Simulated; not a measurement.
**Geometry relaxation of HF**

- system: HF
- method: RKS PBE0-D4/def2-TZVP

Figures and captions count atoms from 1; the log counts them from 0 in places.

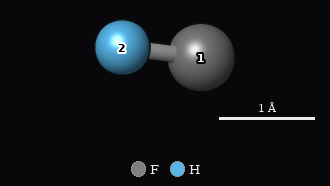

The structure as given in the input (ball-and-stick view, seen at a tilt; atoms are numbered from 1 in the order of the input). Bond lengths as drawn: F–H 0.95 Å.

### Key numbers

- outcome: converged
- total energy: −2731.8032 eV
- mean-field energy: −2731.8017 eV
- dispersion energy: −0.0015 eV
- SCF solution under orbital rotations: stable
- largest force (length of the vector) at the end: under 0.001 eV/Å
- dipole moment: 1.93 D
- hardware: 8 threads of Arm Neoverse V1, 23 GiB of memory available, shared host
- peak memory: 0.48 GiB

### Input file
```yaml
crystal:
  periodic: [false, false, false]
  atoms:
    - {symbol: F, position_ang: [-1.259182, -1.508522, 0.514903]}
    - {symbol: H, position_ang: [-0.665788, -1.460791, 1.260143]}
basis:
  gaussian: {orbitals: def2-TZVP}
hamiltonian: {xc: pbe0, dispersion: d4}
relax: {f_tol: 0.005, max_steps: 200}
```

Command:
```bash
dft run in.yaml --threads 8 --pin off --events-out ev --progress --plain --max-ram 19148MiB
```

### What the program printed
```
Functional definition: PBE0
  name "PBE0"
  cite "Adamo & Barone, J. Chem. Phys. 110, 6158 (1999) doi:10.1063/1.478522"
  cite "Perdew, Burke & Ernzerhof, Phys. Rev. Lett. 77, 3865 (1996) doi:10.1103/PhysRevLett.77.3865"
  parent pbe
  parameter a = 0.25
  parameter kappa = 0.804
  parameter beta = 0.06672455060314922
  exchange = (1 - a)*pbe_x(kappa = kappa, mu = beta*pi^2/3) + a*exact_x
  correlation = pbe_c(beta = beta)
200 factors; their error is unknown
mean field evaluation 1: about -2730.3825 eV, gradient 3.1e1 eV
mean field evaluation 2: about -2728.9859 eV, gradient 4.6e1 eV
mean field evaluation 4: about -2731.7571 eV, gradient 1.4e-1 eV
mean field evaluation 8: about -2731.7698 eV, gradient 1.3e-3 eV
mean field -2731.76975018 eV, -100.3906866590 hartree, gradient 7.2e-6 eV, S^2 0.000000; 0 other end points of the search recorded, 0 dependent functions left out
the calculation of the forces begins
reference -2731.76975908 eV, -100.3906869863 hartree; 5, 5 occupied and 32, 32 virtual orbitals, 200 factors
relax step   1: F+E_penalty+E_count = -2731.77127452 eV  Δ(F+E_penalty+E_count) = +0.000e0 eV  max|allowed force component| = 1.419e0 eV/Å  Δτ_max = 0.0000 Å  (21 SCF iters, accepted)
these checks for a lower state are left out or cut short: starts, cluster_reference, orbital_swaps, neighbouring_geometries, increment
200 factors; their error is unknown
mean field evaluation 16: about -2731.8000 eV, gradient 1.9e-1 eV
mean field -2731.80001173 eV, -100.3917987505 hartree, gradient 2.5e-5 eV, S^2 0.000000; 0 other end points of the search recorded, 0 dependent functions left out
the calculation of the forces begins
reference -2731.80002028 eV, -100.3917990646 hartree; 5, 5 occupied and 32, 32 virtual orbitals, 200 factors
relax step   2: F+E_penalty+E_count = -2731.80152749 eV  Δ(F+E_penalty+E_count) = -3.025e-2 eV  max|allowed force component| = 3.471e-1 eV/Å  Δτ_max = 0.0131 Å  (24 SCF iters, accepted)
these checks for a lower state are left out or cut short: starts, cluster_reference, orbital_swaps, neighbouring_geometries, increment
200 factors; their error is unknown
mean field -2731.80168585 eV, -100.3918602734 hartree, gradient 2.5e-5 eV, S^2 0.000000; 0 other end points of the search recorded, 0 dependent functions left out
the calculation of the forces begins
reference -2731.80169428 eV, -100.3918605831 hartree; 5, 5 occupied and 32, 32 virtual orbitals, 200 factors
relax step   3: F+E_penalty+E_count = -2731.80319892 eV  Δ(F+E_penalty+E_count) = -1.671e-3 eV  max|allowed force component| = 3.266e-2 eV/Å  Δτ_max = 0.0041 Å  (25 SCF iters, accepted)
these checks for a lower state are left out or cut short: starts, cluster_reference, orbital_swaps, neighbouring_geometries, increment
200 factors; their error is unknown
mean field evaluation 32: about -2731.8017 eV, gradient 1.9e-1 eV
mean field -2731.80169139 eV, -100.3918604769 hartree, gradient 2.5e-5 eV, S^2 0.000000; 0 other end points of the search recorded, 0 dependent functions left out
the calculation of the forces begins
reference -2731.80169984 eV, -100.3918607873 hartree; 5, 5 occupied and 32, 32 virtual orbitals, 200 factors
relax step   4: F+E_penalty+E_count = -2731.80320486 eV  Δ(F+E_penalty+E_count) = -5.936e-6 eV  max|allowed force component| = 2.493e-2 eV/Å  Δτ_max = 0.0006 Å  (25 SCF iters, accepted)
these checks for a lower state are left out or cut short: starts, cluster_reference, orbital_swaps, neighbouring_geometries, increment
200 factors; their error is unknown
mean field -2731.80169997 eV, -100.3918607921 hartree, gradient 2.5e-5 eV, S^2 0.000000; 0 other end points of the search recorded, 0 dependent functions left out
the calculation of the forces begins
reference -2731.80170840 eV, -100.3918611022 hartree; 5, 5 occupied and 32, 32 virtual orbitals, 200 factors
relax step   5: F+E_penalty+E_count = -2731.80321326 eV  Δ(F+E_penalty+E_count) = -8.404e-6 eV  max|allowed force component| = 2.406e-5 eV/Å  Δτ_max = 0.0003 Å  (24 SCF iters, accepted)
200 factors; their error is unknown
mean field evaluation 64: about -2731.8017 eV, gradient 6.9e-6 eV
```

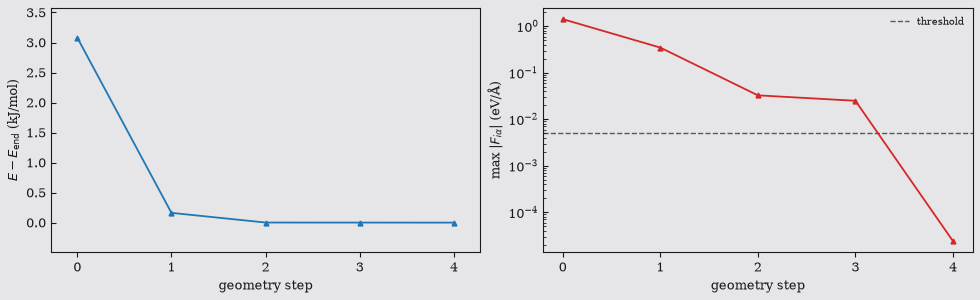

Progress of the relaxation, step by step (the first geometry is step 0 here and step 1 in the log).

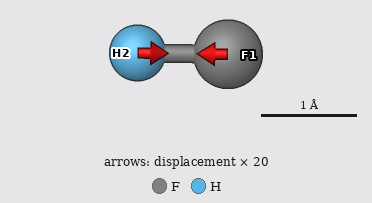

The starting structure with the displacements as red arrows, magnified 20 times (ball-and-stick view, seen at a tilt). The two geometries are laid on each other by the best rigid fit. The energy falls by 3.08 kJ/mol in 4 geometry steps. The largest force component goes from 1.4 to under 0.0001 eV/Å. The largest moves after the best rigid fit, 0.017 Å, are those of F1 and H2. Largest moves by element: F 0.017 Å, H 0.017 Å. Among the contacts that change: F1–H2 0.954 → 0.920 Å. (Atoms are counted from 1 in the order of the input.)

```
mean field -2731.80169997 eV, -100.3918607921 hartree, gradient 2.5e-5 eV, S^2 0.000000; 1 other end points of the search recorded, 0 dependent functions left out
the calculation of the forces begins
reference -2731.80170840 eV, -100.3918611022 hartree; 5, 5 occupied and 32, 32 virtual orbitals, 200 factors
Total energy: -2731.80322170 eV, -100.3919167147 hartree
Atom 0 at    -1.248678    -1.507677     0.528095 Å, force     0.000019     0.000002     0.000024 eV/Å
Atom 1 at    -0.676292    -1.461636     1.246951 Å, force    -0.000019    -0.000002    -0.000024 eV/Å
Dipole moment:     0.249362     0.020058     0.313172 e Å
```

### Trajectory as extended XYZ (Å, eV, eV/Å), 5 frames, from step=1 to step=5
```
2
Properties=species:S:1:pos:R:3:forces:R:3 step=1 energy=-2731.77128
F    -1.2592   -1.5085    0.5149    1.1302   0.0909   1.4194
H    -0.6658   -1.4608    1.2601   -1.1302  -0.0909  -1.4194
2
Properties=species:S:1:pos:R:3:forces:R:3 step=2 energy=-2731.80153
F    -1.2510   -1.5079    0.5252    0.2764   0.0222   0.3471
H    -0.6740   -1.4614    1.2499   -0.2764  -0.0222  -0.3471
2
Properties=species:S:1:pos:R:3:forces:R:3 step=3 energy=-2731.80320
F    -1.2485   -1.5077    0.5284   -0.0260  -0.0021  -0.0327
H    -0.6765   -1.4617    1.2467    0.0260   0.0021   0.0327
2
Properties=species:S:1:pos:R:3:forces:R:3 step=4 energy=-2731.80321
F    -1.2488   -1.5077    0.5279    0.0198   0.0016   0.0249
H    -0.6761   -1.4616    1.2472   -0.0198  -0.0016  -0.0249
2
Properties=species:S:1:pos:R:3:forces:R:3 step=5 energy=-2731.80321
F    -1.2487   -1.5077    0.5281    0.0000   0.0000   0.0000
H    -0.6763   -1.4616    1.2470    0.0000   0.0000   0.0000
```

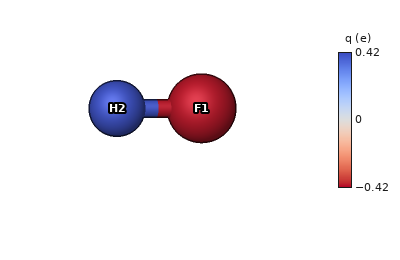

Mulliken charges, as the colour of each atom (ball-and-stick view, seen at a tilt; atoms are numbered from 1 in the order of the input; Mulliken charges depend strongly on the basis). By element: F −0.40 and H +0.40 e.

Timing: the PBE0-D4/def2-TZVP relaxation behind this (2 atoms in its input) took 0.5 s (wall time) on 8 threads of Arm Neoverse V1. The machine was shared, and the program was a development build.
